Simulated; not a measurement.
# Electron bands of HgSe

HgSe (space group F4̄3m, No. 216); a = 6.078 Å. The plot shows bands calculated with the PBEsol functional (a plane-wave cutoff of 420 eV and 12 × 12 × 12 k-points). Dots are the computed points. Zero is the Fermi level.

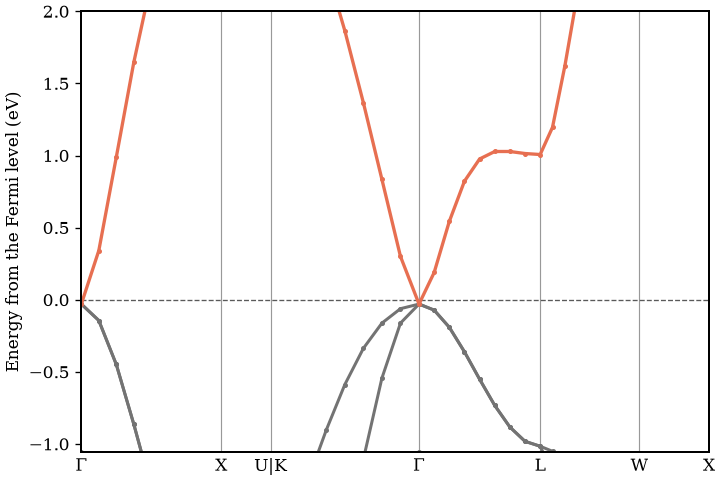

One band crosses the Fermi level on these lines, so there is no gap. It runs from −0.03 eV at Γ to 3.57 eV at W. The run leaves out spin–orbit coupling, which for Hg splits and shifts bands noticeably.

Wall times of the underlying runs (PBEsol, HgSe, 2 atoms, k-mesh 12×12×12, cutoff 420 eV), all on 4 threads of AMD EPYC 9R14 (Zen 4), shared host:

| run | dense mesh | wall time |
| --- | --- | --- |
| SCF | – | 1.8 s |
| SCF, dense-mesh levels and bands, from a saved state | 18×18×18 | 5.2 s |
